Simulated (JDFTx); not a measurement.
**Wannier calculation, with input and output: GaP**

GaP (2 atoms in the cell), computed with Kohn-Sham DFT of a periodic cell, PBEsol with D3, PseudoDojo-SR-PBEsol-0.4-stringent, no spin polarisation (JDFTx 1.7.0 (patched build)).

The structure derives from an entry of the Crystallography Open Database.

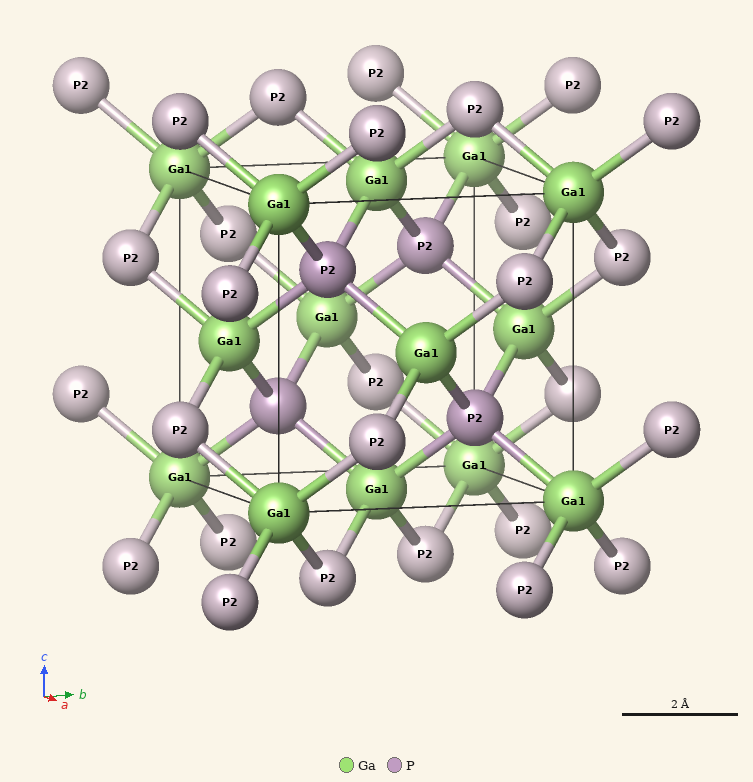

Figure 1. The structure (ball-and-stick view of the cell 4 times as large as that of the calculation, set on its symmetry axes, seen slightly off an axis; neighbours outside the cell are drawn fainter; atoms are numbered from 1 in the order of the input). An atom can appear more than once, as a periodic image. Near neighbours in the periodic cell (some may lie outside the picture): Ga has 4 P at 2.36 Å; P has 4 Ga at 2.36 Å.

**Input file**
```
lattice Face-Centered Cubic 10.2999522423
coords-type Lattice
ion Ga     0.0000000000     0.0000000000     0.0000000000 1
ion P      0.7500000000     0.7500000000     0.7500000000 1

ion-species pseudo/Ga.upf
ion-species pseudo/P.upf
elec-cutoff 61 488
elec-ex-corr gga-PBEsol
van-der-waals D3
kpoint-folding 6 6 6
elec-smearing Fermi 0.0018374661
elec-n-bands 19
forces-output-coords Cartesian

wannier-initial-state run.$VAR
wannier-dump-name wannier.$VAR
wannier localizationMeasure RealSpace bStart 9 saveWfnsRealSpace no
wannier-minimize nIterations 1000 energyDiffThreshold 1e-6
wannier-center Gaussian 0.7831 0.7985 0.8270 1.2
wannier-center Gaussian 0.5944 0.8009 0.8361 1.2
wannier-center Gaussian 0.7691 0.6265 0.7940 1.2
wannier-center Gaussian 0.8077 0.7476 0.6273 1.2
```

Run as:
```bash
wannier -c 1 -i wannier.in -o wannier.out
```

**What the program printed**
```
*************** JDFTx 1.7.0 (patched build) ***************

Input parsed successfully to the following command list (including defaults):
[... the input with its defaults ...]

---------- Setting up symmetries ----------

Found 48 point-group symmetries of the bravais lattice
Found 24 space-group symmetries with basis
Applied RMS atom displacement 0 bohrs to make symmetries exact.

---------- Initializing the Grid ----------
R =
[            0      5.14998      5.14998  ]
[      5.14998            0      5.14998  ]
[      5.14998      5.14998            0  ]
unit cell volume = 273.178
G =
[  -0.610021   0.610021   0.610021  ]
[   0.610021  -0.610021   0.610021  ]
[   0.610021   0.610021  -0.610021  ]
Minimum fftbox size, Smin = [  76  76  76  ]
Chosen fftbox size, S = [  80  80  80  ]

---------- Initializing tighter grid for wavefunction operations ----------
R =
[            0      5.14998      5.14998  ]
[      5.14998            0      5.14998  ]
[      5.14998      5.14998            0  ]
unit cell volume = 273.178
G =
[  -0.610021   0.610021   0.610021  ]
[   0.610021  -0.610021   0.610021  ]
[   0.610021   0.610021  -0.610021  ]
Minimum fftbox size, Smin = [  52  52  52  ]
Chosen fftbox size, S = [  54  54  54  ]

---------- Exchange Correlation functional ----------
Initalized PBEsol GGA exchange.
Initalized PBEsol GGA correlation.

---------- Setting up pseudopotentials ----------
Width of ionic core gaussian charges (only for fluid interactions / plotting) set to 0

Reading pseudopotential file 'pseudo/Ga.upf':
  'Ga' pseudopotential, 'PBESOL' functional
  Generated using ONCVPSP code by D. R. Hamann
  21 valence electrons, 5 orbitals, 6 projectors, 1001 radial grid points, with lMax = 2
    3S    l: 0   occupation:  2.0   eigenvalue: -5.430721
    3P    l: 1   occupation:  6.0   eigenvalue: -3.626497
    3D    l: 2   occupation: 10.0   eigenvalue: -0.704192
    4S    l: 0   occupation:  2.0   eigenvalue: -0.329374
    4P    l: 1   occupation:  1.0   eigenvalue: -0.094479
  Core radius for overlap checks: 1.46 bohrs.

Reading pseudopotential file 'pseudo/P.upf':
  'P' pseudopotential, 'PBESOL' functional
  Generated using ONCVPSP code by D. R. Hamann
  5 valence electrons, 2 orbitals, 6 projectors, 1001 radial grid points, with lMax = 2
    3S    l: 0   occupation:  2.0   eigenvalue: -0.511448
    3P    l: 1   occupation:  3.0   eigenvalue: -0.201377
  Core radius for overlap checks: 1.66 bohrs.

Initialized 2 species with 2 total atoms.

Folded 1 k-points by 6x6x6 to 216 k-points.

---------- Setting up k-points, bands, fillings ----------
Adding inversion symmetry to k-mesh for non-inversion-symmetric unit cell.
Reduced to 16 k-points under symmetry.
Computing the number of bands and number of electrons
Reading initial fillings from 'run.fillings'.
nElectrons:  26.000000   nBands: 19   nStates: 16

----- Setting up reduced wavefunction bases (one per k-point) -----
average nbasis = 6215.579 , ideal nbasis = 6216.335

Initializing DFT-D3 calculator:
	Parameters set for gga-PBEsol functional
	s6:  1.000  s_r6:  1.345
	s8:  0.612  s_r8:  1.000
	Per-atom parameters loaded for:
	Ga:  sqrtQ[a0]:  6.121  Rcov[a0]:  2.116  CN: [ 0.00 0.96 1.93 2.92 ]
	 P:  sqrtQ[a0]:  4.297  Rcov[a0]:  2.079  CN: [ 0.00 0.99 2.01 2.99 ]

---------- Setting up ewald sum ----------
Optimum gaussian width for ewald sums = 2.339030 bohr.
Real space sum over 1331 unit cells with max indices [  5  5  5  ]
Reciprocal space sum over 2197 terms with max indices [  6  6  6  ]

Computing DFT-D3 correction:
# coordination-number Ga 4.322
# coordination-number P 4.259
# diagonal-C6 Ga 172.32
# diagonal-C6 P 151.69
EvdW_6 =   -0.004641
EvdW_8 =   -0.007136

---------- Allocating electronic variables ----------
Reading eigenvalues from 'run.eigenvals'.
Initializing wave functions:  reading from 'run.wfns'

----- Initializing Supercell corresponding to k-point mesh -----
Lattice vector linear combinations in supercell:
[   6   0   0  ]
[   0   6   0  ]
[   0   0   6  ]
Supercell lattice vectors:
[  0  30.8999  30.8999  ]
[  30.8999  0  30.8999  ]
[  30.8999  30.8999  0  ]

---------- Initializing Wannier Function solver ----------

---------- Initializing supercell grid for Wannier functions ----------
R =
[            0      30.8999      30.8999  ]
[      30.8999            0      30.8999  ]
[      30.8999      30.8999            0  ]
unit cell volume = 59006.4
G =
[   -0.10167    0.10167    0.10167  ]
[    0.10167   -0.10167    0.10167  ]
[    0.10167    0.10167   -0.10167  ]
Minimum fftbox size, Smin = [  156  156  156  ]
Chosen fftbox size, S = [  160  160  160  ]
Constructing Wigner-Seitz cell: 12 faces (12 quadrilaterals, 0 hexagons)
nbasis = 7799 for k = [   0.000   0.000   0.000  ]
nbasis = 1342565 for k = [   0.000   0.000   0.000  ]

WannierMinimize: Iter:   0  Omega:  3.180012896304109e+01  |grad|_K:  1.669e+00
WannierMinimize: Iter:   1  Omega:  3.107897056446598e+01  |grad|_K:  1.917e+00  alpha:  1.000e+00  linmin:  4.196e-01
WannierMinimize: Iter:   2  Omega:  3.047068421140817e+01  |grad|_K:  7.513e-01  alpha:  1.000e+00  linmin: -3.772e-01
WannierMinimize: Iter:   3  Omega:  3.030248113080370e+01  |grad|_K:  4.783e-01  alpha:  1.000e+00  linmin: -6.418e-01
WannierMinimize: Iter:   4  Omega:  3.018562010098605e+01  |grad|_K:  5.171e-01  alpha:  1.000e+00  linmin:  8.490e-02
WannierMinimize: Iter:   5  Omega:  3.017202641591975e+01  |grad|_K:  5.587e-01  alpha:  1.000e+00  linmin:  4.504e-01
WannierMinimize: Iter:   6  Omega:  3.014395089433911e+01  |grad|_K:  1.687e-01  alpha:  1.000e+00  linmin: -2.697e-01
WannierMinimize: Iter:   7  Omega:  3.013712280411517e+01  |grad|_K:  1.377e-01  alpha:  1.000e+00  linmin: -8.854e-01
WannierMinimize: Iter:   8  Omega:  3.011189123572030e+01  |grad|_K:  2.367e-01  alpha:  1.000e+00  linmin: -1.923e-01
WannierMinimize: Iter:   9  Omega:  3.009138596158722e+01  |grad|_K:  3.158e-01  alpha:  1.000e+00  linmin: -9.801e-02
[... 16 further cycles ...]
WannierMinimize: Iter:  26  Omega:  3.002086279331417e+01  |grad|_K:  1.011e-02  alpha:  1.000e+00  linmin: -2.464e-01
WannierMinimize: Iter:  27  Omega:  3.002083489148472e+01  |grad|_K:  8.796e-03  alpha:  1.000e+00  linmin: -2.406e-01
WannierMinimize: Iter:  28  Omega:  3.002080608323705e+01  |grad|_K:  1.054e-02  alpha:  1.000e+00  linmin: -2.771e-01
WannierMinimize: Iter:  29  Omega:  3.002074245849503e+01  |grad|_K:  1.634e-02  alpha:  1.000e+00  linmin: -5.367e-02
WannierMinimize: Iter:  30  Omega:  3.002071743052807e+01  |grad|_K:  2.063e-02  alpha:  1.000e+00  linmin:  1.211e-01
WannierMinimize: Iter:  31  Omega:  3.002068015875889e+01  |grad|_K:  5.669e-03  alpha:  1.000e+00  linmin: -3.638e-01
WannierMinimize: Iter:  32  Omega:  3.002067389745428e+01  |grad|_K:  2.565e-03  alpha:  1.000e+00  linmin: -3.683e-01
WannierMinimize: Iter:  33  Omega:  3.002067192837506e+01  |grad|_K:  1.874e-03  alpha:  1.000e+00  linmin: -1.560e-01
WannierMinimize: Iter:  34  Omega:  3.002067142129032e+01  |grad|_K:  1.504e-03  alpha:  4.769e-01  linmin:  8.611e-06
WannierMinimize: Iter:  35  Omega:  3.002067115350568e+01  |grad|_K:  5.689e-04  alpha:  1.000e+00  linmin: -3.157e-01
WannierMinimize: Converged (|Delta Omega|<1.000000e-06 for 2 iters).

Optimum spread:
	Omega:  3.002067115350568e+01
	OmegaI: 2.836143205282340e+01

Centers in lattice coords:
	[ 0.846925 0.846925 0.846943 ] spread: 7.50521 bohr^2
	[ 0.459206 0.846932 0.846946 ] spread: 7.50511 bohr^2
	[ 0.846915 0.45923 0.846922 ] spread: 7.50529 bohr^2
	[ 0.84693 0.846912 0.459228 ] spread: 7.50506 bohr^2
Dumping 'wannier.mlwfH' ... done. Relative discarded imaginary part: 1.597432e-06
Done!
```

**Key numbers**

| quantity | value |
| --- | --- |
| outcome | converged |
| space group (tolerance 0.01 Å) | F-43m (216) |
| hardware | 1 thread of Arm Neoverse V1, 24 GiB of memory available, shared host |
| wall time | 82 s |
| peak memory | 0.68 GiB |

Points of doubt noted for this run: may be a local minimum.
